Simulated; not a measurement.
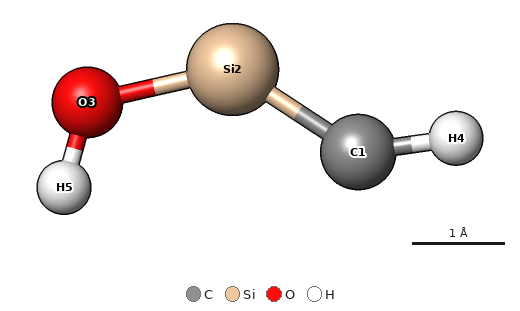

**Figure 1.** The input geometry (ball-and-stick view, seen at a tilt; atoms are numbered from 1 in the order of the input). Bond lengths as drawn: C–H 1.08 Å, C–Si 1.65 Å, H–O 0.96 Å and O–Si 1.63 Å.

# Single-point calculation of CH2OSi

CH2OSi, computed with RKS wB97M-V/def2-TZVPP.

The geometry comes from this level: PBE0-D4/def2-TZVP.

Input file:
```yaml
crystal:
  periodic: [false, false, false]
  atoms:
    - {symbol: C, position_ang: [-1.018018, 0.699161, 0.484406]}
    - {symbol: Si, position_ang: [0.313433, -0.283025, 0.513919]}
    - {symbol: O, position_ang: [1.303044, -0.893972, -0.629486]}
    - {symbol: H, position_ang: [-1.719746, 1.144544, 1.176682]}
    - {symbol: H, position_ang: [1.121289, -0.666710, -1.545520]}
basis:
  gaussian: {orbitals: def2-TZVPP}
hamiltonian: {xc: {name: wB97M-V}}
```

Run on 2 threads of Arm Neoverse V2, 95 GiB of memory available, shared host.

Launch command:
```bash
dft run in.yaml --threads 2 --pin off --events-out ev --progress --plain --max-ram 4352MiB
```

The program's output:
```
Functional definition: wB97M-V
  name "wB97M-V"
  cite "Mardirossian & Head-Gordon, J. Chem. Phys. 144, 214110 (2016) doi:10.1063/1.4952647"
  cite "Becke, J. Chem. Phys. 107, 8554 (1997) doi:10.1063/1.475007"
  cite "Vydrov & Van Voorhis, J. Chem. Phys. 133, 244103 (2010) doi:10.1063/1.3521275"
  # Of w^i u^j: cxij and so on, Table III.
  parameter omega = 0.3/bohr
  parameter cx = 0.15
  parameter cx01 = 1.007
  parameter cx10 = 0.259
  parameter css00 = 0.443
  parameter css04 = -1.437
  parameter css10 = -4.535
  parameter css20 = -3.390
  parameter css43 = 4.278
  parameter cos00 = 1.000
  parameter cos10 = 1.358
  parameter cos20 = 2.924
  parameter cos21 = -8.812
  parameter cos60 = -1.390
  parameter cos61 = 9.142
  parameter b = 6.0
  parameter c = 0.01
  gx(w, u) = 1 - cx + cx01*u + cx10*w
  gss(w, u) = css00 + css04*u^4 + css10*w + css20*w^2 + css43*w^4*u^3
  gos(w, u) = cos00 + cos10*w + (cos20 + cos21*u)*w^2 + (cos60 + cos61*u)*w^6
  exchange = spin_sum(e_x_unif_sr(omega)*gx(b97_w, b97_u_x)) + cx*exact_x_sr(omega) + exact_x_lr(omega)
  correlation = spin_sum(e_c_pw_mod_same_spin*gss(b97_w, b97_u_same))
      + integral(e_c_pw_mod_opposite_spin*gos(b97_w_opposite, b97_u_opposite)) + vv10(b, c)
740 factors; their error is unknown
160 factors; integrals over basis functions are off by at most 9.0e-6 eV
mean field evaluation 1: about -10982.3963 eV, gradient 6.1e1 eV
mean field evaluation 2: about -10976.2895 eV, gradient 7.4e1 eV
mean field evaluation 4: about -10990.7795 eV, gradient 6.4e0 eV
mean field evaluation 8: about -10990.8876 eV, gradient 8.6e-2 eV
mean field evaluation 16: about -10990.8957 eV, gradient 1.8e-4 eV
mean field -10990.89573673 eV, -403.9079684282 hartree, gradient 2.8e-5 eV, S^2 0.000000; 0 other end points of the search recorded, 0 dependent functions left out
reference -10990.89577428 eV, -403.9079698080 hartree; 15, 15 occupied and 117, 117 virtual orbitals, 740 factors
Total energy: -10990.89577428 eV, -403.9079698080 hartree
```

Key numbers:

```csv
quantity,value
outcome,converged
total energy,−10990.8958 eV
SCF solution under orbital rotations,stable
wall time,3.9 s (CPU time 7.6 s)
peak memory,0.24 GiB
```
